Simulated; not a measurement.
# Counting the atoms in a cell of LuTe

LuTe, tetragonal, space group P4/nmm (No. 129); a = 4.085 Å and c = 6.235 Å. The picture shows the structure after relaxing cell and atoms with PBEsol.

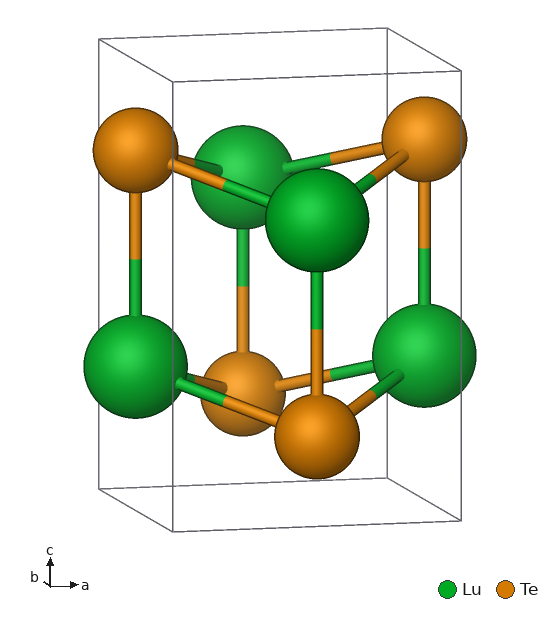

The picture shows more atoms than one cell owns: a corner is shared by eight cells, an edge by four and a face by two. That gives:

| element | place | drawn | share of each | atoms |
| --- | --- | --- | --- | --- |
| Lu | on a face | 4 | 1/2 | 2 |
| Te | on a face | 4 | 1/2 | 2 |

So the cell holds 2 Lu and 2 Te, which is two formula units of LuTe.

Its volume is 104.04 Å³ and the atoms in it weigh 605.13 u, so the density is 605.13 × 1.6605 / 104.04 = 9.66 g/cm³.

The run (cell relaxation, PBEsol, LuTe, 8 atoms, k-mesh 8×8×8, cutoff 420 eV) took 9.3 min on 4 threads of Arm Neoverse V2, shared host.
